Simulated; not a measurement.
# Te on the O site in BaZrO₃: how the atoms around it move

Te on the O site in BaZrO₃, a crystal with space group Pm3̄m: charge state +1, in a supercell of 40 atoms whose total spin moment was set to 1 μB. The atoms were relaxed with PBE.

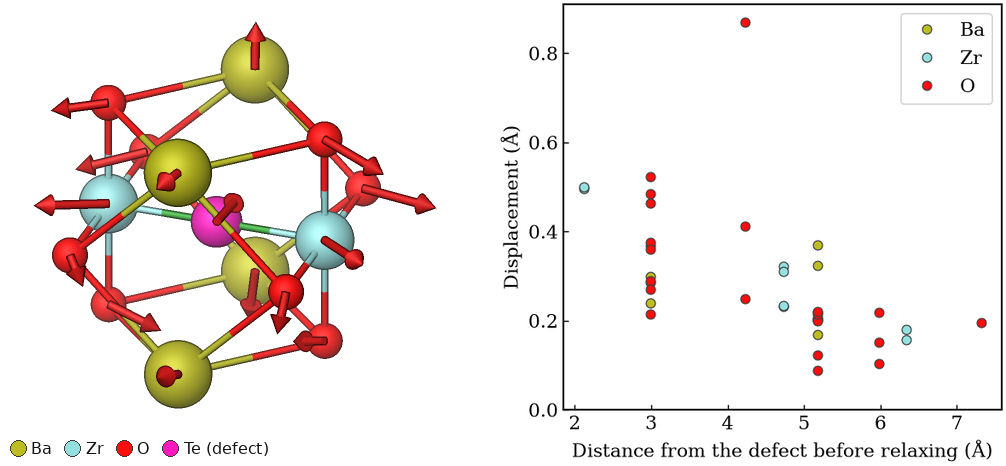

Left: the surroundings of the defect before relaxing, with arrows 3 times as long as the displacements. Right: how far each other atom moves.

The nearest neighbours of the Te atom are two Zr. Their distance from it grows from 2.11 to 2.60 Å on average. Te itself leaves the site's centre by 0.42 Å. The largest displacement of another atom is 0.87 Å; beyond 4.2 Å, half the shortest distance between a defect and its periodic image, no atom moves by more than 0.38 Å.

The run (relaxation of atoms, PBE, spin-polarised, Ba8Zr8TeO23, 40 atoms, charge +1, k-mesh 1×1×1, cutoff 420 eV) took 50 s on 4 threads of Intel Xeon 6975P-C (Granite Rapids), shared host.
